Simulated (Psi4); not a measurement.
# CH6Ge (methyl germane): B3LYP/def2-SVPD

Aim: the vertical singlet–triplet gap of CH6Ge (methyl germane) at B3LYP/def2-SVPD, from 2 runs. 

The results are computed with Psi4 1.11.

3 further runs of the same task are left out: 1 that didn't finish, 2 set aside as unsound or not needed.

**The experiment to reproduce.**

NIST CCCBDB quotes, for the gas: dipole moment 0.64 D.

The runs below are set against these values where they give the same quantity.

### Step 1. The system as given

The species is CH6Ge (8 atoms), meant as a singlet with charge 0. SMILES: `[CH3][GeH3]`. The shape is that of a PBE0-D4/def2-TZVP optimisation.

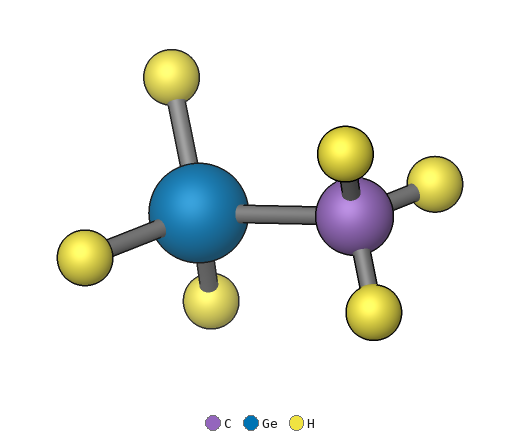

The structure, seen from a chosen angle (carbon purple, germanium blue, hydrogen yellow).

### Step 2. Energy and forces at B3LYP/def2-SVPD

calc.py

```python
import psi4

psi4.set_memory('1600 MB')
psi4.set_num_threads(1)
psi4.core.set_output_file('psi4.out', False)

molecule = psi4.geometry("""
0 1
C     -0.310900     0.190300    -0.971400
Ge     0.296900    -0.181900     0.846700
H     -1.380100     0.404200    -0.976500
H      0.218800     1.052200    -1.378400
H     -0.124600    -0.669400    -1.616000
H      0.030700     1.028200     1.760100
H      1.807100    -0.479600     0.857700
H     -0.445700    -1.401200     1.422100
symmetry c1
""")

psi4.set_options({
    'basis': 'def2-SVPD',
    'puream': True,
    'e_convergence': 1e-09,
    'd_convergence': 1e-08,
    'scf_type': 'pk',
    'dft_radial_points': 99,
    'dft_spherical_points': 590,
})

energy_value, wavefunction = psi4.gradient('b3lyp', return_wfn=True)
psi4.oeprop(wavefunction, 'WIBERG_LOWDIN_INDICES', 'MAYER_INDICES', 'LOWDIN_CHARGES', title='B3LYP')
print('gradient / Eh bohr^-1')
print(energy_value.np.round(6))
print(f'energy = {wavefunction.energy():.10f} Eh')
```

Run with:

```
$ python calc.py
```

psi4.out:

```text
[...]
  Running in c1 symmetry.
[...]
  Nuclear repulsion =  119.994906959666309
[...]
  Multiplicity = 1
[...]
  Nalpha       = 22
  Nbeta        = 22
[...]
    Number of basis functions: 106
[...]
   @RKS iter   1: -2116.89939787273761   -1.90073e+00   2.36521e-02 DIIS/ADIIS
[...]
   @RKS iter  10: -2118.47242037876640   -2.41016e-11   8.19351e-09 DIIS
[...]
    Orbital Energies [Eh]
    ---------------------
    Doubly Occupied:
       1A   -398.695500     2A    -49.760345     3A    -44.294601
       4A    -44.294601     5A    -44.294390     6A    -10.183076
       7A     -6.208081     8A     -4.381710     9A     -4.381709
      10A     -4.381208    11A     -1.204942    12A     -1.204942
      13A     -1.204465    14A     -1.202163    15A     -1.202163
      16A     -0.697509    17A     -0.536378    18A     -0.414871
      19A     -0.414847    20A     -0.330723    21A     -0.330713
      22A     -0.320823
[...]
  @RKS Final Energy: -2118.47242037876640
   => Energetics <=
    Nuclear Repulsion Energy =            119.9949069596663094
    One-Electron Energy =               -3187.9263261301080092
    Two-Electron Energy =                1019.2534219160535258
    DFT Exchange-Correlation Energy =     -69.7944231243781417
    Empirical Dispersion Energy =           0.0000000000000000
    VV10 Nonlocal Energy =                  0.0000000000000000
    Total Energy =                      -2118.4724203787664010
[...]
 Multipole Moments:
 ------------------------------------------------------------------------------------
     Multipole            Electronic (a.u.)      Nuclear  (a.u.)        Total (a.u.)
 ------------------------------------------------------------------------------------
 L = 1.  Multiply by 2.5417464519 to convert [e a0] to [Debye]
 Dipole X            :          1.8505338           -1.9366215           -0.0860876
 Dipole Y            :         -1.1332697            1.1858883            0.0526186
 Dipole Z            :          5.5357593           -5.7931803           -0.2574210
 Magnitude           :                                                    0.2764876
[...]
  -Total Gradient:
     Atom            X                  Y                   Z
    ------   -----------------  -----------------  -----------------
       1       -0.000619197959     0.000414393747    -0.001673594561
       2       -0.001233069314     0.000724050976    -0.003657842532
       3        0.005539437643    -0.001169389860     0.000460474461
       4       -0.002501168530    -0.004404720571     0.002473406549
       5       -0.000785642916     0.004162288751     0.003631425012
       6        0.000152959002    -0.000802939305    -0.000688288533
       7       -0.001047511773     0.000218541649    -0.000076151067
       8        0.000494207852     0.000857637839    -0.000469757086
[...]
```

Standard output:

```text
gradient / Eh bohr^-1
[[-6.190e-04  4.140e-04 -1.674e-03]
 [-1.233e-03  7.240e-04 -3.658e-03]
 [ 5.539e-03 -1.169e-03  4.600e-04]
 [-2.501e-03 -4.405e-03  2.473e-03]
 [-7.860e-04  4.162e-03  3.631e-03]
 [ 1.530e-04 -8.030e-04 -6.880e-04]
 [-1.048e-03  2.190e-04 -7.600e-05]
 [ 4.940e-04  8.580e-04 -4.700e-04]]
energy = -2118.4724203788 Eh
```

Run time: 44 s. Hardware: 1 thread of AMD EPYC 7R43 (Zen 3), shared host; peak memory 0.66 GiB.

### Step 3. The triplet: the energy at UB3LYP/def2-SVPD

ch6ge.inp

```
memory 1600 mb

molecule geom {
  0 3
  C     -0.58751585     0.35961488    -1.83567996
  Ge     0.56105969    -0.34374118     1.60003111
  H     -2.60801102     0.76382730    -1.84531756
  H      0.41347208     1.98836983    -2.60479849
  H     -0.23545988    -1.26498267    -3.05379742
  H      0.05801459     1.94301640     3.32610695
  H      3.41492408    -0.90631265     1.62081810
  H     -0.84225093    -2.64788425     2.68737952
  units au
  symmetry c1
}

set basis def2-SVPD
set reference uks
set puream true
set e_convergence 1e-09
set d_convergence 1e-08
set scf_type pk
set dft_radial_points 99
set dft_spherical_points 590
set maxiter 100

E, wfn = energy('b3lyp', return_wfn=True)
oeprop(wfn, 'MULLIKEN_CHARGES', 'DIPOLE', 'QUADRUPOLE', title='B3LYP')
```

Run with:

```
$ psi4 -n 1 ch6ge.inp ch6ge.out
```

ch6ge.out, cut to the lines that bear on the results:

```text
[...]
  Running in c1 symmetry.
[...]
  Nuclear repulsion =  119.994906979970438
[...]
  Multiplicity = 3
[...]
  Nalpha       = 23
  Nbeta        = 21
[...]
    Number of basis functions: 106
[...]
   @UKS iter   1: -2116.45443934330115   -1.45578e+00   2.39588e-02 ADIIS/DIIS
[...]
   @UKS iter  22: -2118.18926106357276   -1.13687e-11   6.94694e-09 DIIS
[...]
   @S^2 Observed:                2.002649020E+00
[...]
  @UKS Final Energy: -2118.18926106357276
   => Energetics <=
    Nuclear Repulsion Energy =            119.9949069799704375
    One-Electron Energy =               -3185.0500122742878375
    Two-Electron Energy =                1016.5659992386483736
    DFT Exchange-Correlation Energy =     -69.7001550079037173
    Empirical Dispersion Energy =           0.0000000000000000
    VV10 Nonlocal Energy =                  0.0000000000000000
    Total Energy =                      -2118.1892610635727578
[...]
 Multipole Moments:
 ------------------------------------------------------------------------------------
     Multipole            Electronic (a.u.)      Nuclear  (a.u.)        Total (a.u.)
 ------------------------------------------------------------------------------------
 L = 1.  Multiply by 2.5417464519 to convert [e a0] to [Debye]
 Dipole X            :          1.9144381           -1.9366215           -0.0221834
 Dipole Y            :         -1.1721584            1.1858883            0.0137299
 Dipole Z            :          5.7271515           -5.7931803           -0.0660288
 Magnitude           :                                                    0.0709958
 L = 2.  Multiply by 1.3450342976 to convert [e a0^2] to [Debye ang]
 Quadrupole XX       :        -50.8328202           26.7679389          -24.0648814
 Quadrupole XY       :          6.1135583           -6.1344432           -0.0208849
[...]
  Mulliken Charges: (a.u.)
   Center  Symbol    Alpha    Beta     Spin     Total
       1     C     4.33942  2.48609  1.85333 -0.82551
       2    GE    16.37395 15.92258  0.45137 -0.29653
       3     H     0.32788  0.49172 -0.16384  0.18040
       4     H     0.32782  0.49162 -0.16380  0.18056
       5     H     0.32778  0.49145 -0.16367  0.18077
       6     H     0.43448  0.37210  0.06237  0.19342
       7     H     0.43435  0.37223  0.06212  0.19343
       8     H     0.43433  0.37221  0.06211  0.19346
   Total alpha = 23.00000, Total beta = 21.00000, Total charge = -0.00000
[...]
```

Run time: 86 s. Hardware: 1 thread of AMD EPYC 7R43 (Zen 3), shared host; peak memory 0.67 GiB.

### Step 4. Results

Level: B3LYP/def2-SVPD.

```
                                        quantity           value
                           singlet: total energy  -2118.47242 Eh
                          singlet: dipole moment          0.70 D
                            singlet: HOMO energy        -8.73 eV
                            singlet: LUMO energy         0.10 eV
                          singlet: HOMO–LUMO gap         8.83 eV
               singlet: largest force on an atom      0.292 eV/Å
                           triplet: total energy  -2118.18926 Eh
                          triplet: dipole moment          0.18 D
     triplet: HOMO energy (highest over α and β)        -1.83 eV
                                   triplet: ⟨S²⟩           2.003
vertical energy of the triplet above the singlet        7.705 eV
```

What this shows: At this shape the triplet lies 7.71 eV (743 kJ/mol) above the singlet. The largest force (singlet) is 0.29 eV/Å: the shape isn't a stationary point for this species at this level. At B3LYP/def2-SVPD: The measured dipole moment is 0.64 D (NIST CCCBDB); the computed value is 0.06 D (10 %) too high.
